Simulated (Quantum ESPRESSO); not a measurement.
# Phonons of SrO

SrO in the cubic space group Fm3̄m; a = 5.191 Å. The phonons were computed with PBE in Quantum ESPRESSO from force constants that density-functional perturbation theory gave on 4 × 4 × 4 wavevectors, at the computed lattice constants. The density of states beside it is slightly smoothed.

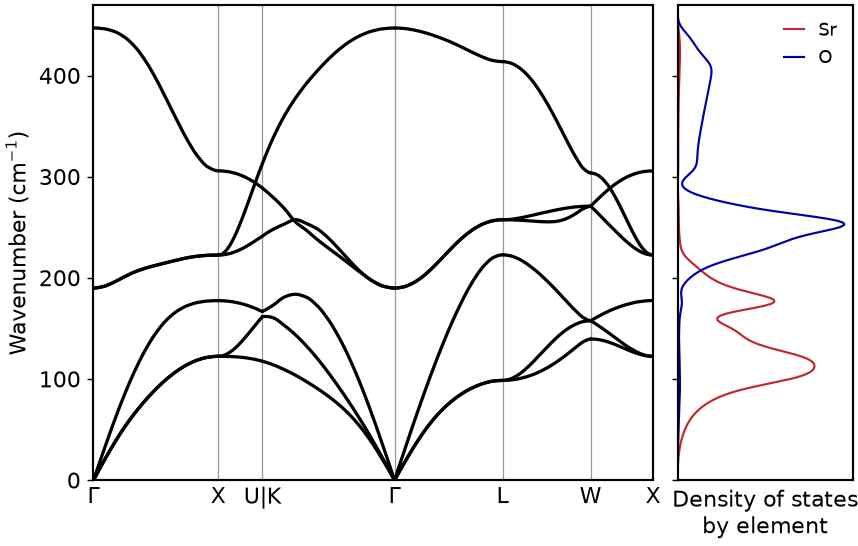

## Exercises

1. Which of the acoustic branches coincide along a line from Γ?
2. How many atoms does the primitive cell hold, judging by the number of branches?
3. What do the slopes of the acoustic branches at Γ tell?
4. What is the highest frequency on the path, in cm⁻¹ and in THz?

## Answers

1. Along Γ–X, for example, the two lowest branches coincide: they are the transverse acoustic pair, which reaches 123 cm⁻¹ at X.
2. Two: there are 6 branches, three for each atom.
3. The slopes of the acoustic branches next to Γ give speeds of sound towards X of 3.5 km/s for the two transverse waves and 5.6 km/s for the longitudinal one.
4. 447 cm⁻¹, which is 13.40 THz.

In the lowest 30 % of the frequency range Sr has 97 % of the density of states, in the highest quarter O has 95 %.

Wall times in the study that this comes from, which may hold more runs than are used here (PBE, SrO, 2 atoms, k-mesh 8×8×8, cutoff 92 Ry), on shared hosts:

| program | run | q-mesh | hardware | wall time |
| --- | --- | --- | --- | --- |
| Quantum ESPRESSO's pw.x | SCF | – | 4 MPI ranks of Arm Neoverse V1 | 9 s |
| Quantum ESPRESSO's ph.x | phonons by linear response | 4×4×4 | 4 MPI ranks of Arm Neoverse V1 | 58 min |
| Quantum ESPRESSO's matdyn.x | phonon dispersion | 4×4×4 | 1 thread of Arm Neoverse V1 | 0.5 s |

Each time is that of one step. Some steps read the files of earlier runs, which need not all be listed here.

[This study's Quantum ESPRESSO runs used version 7.5.]
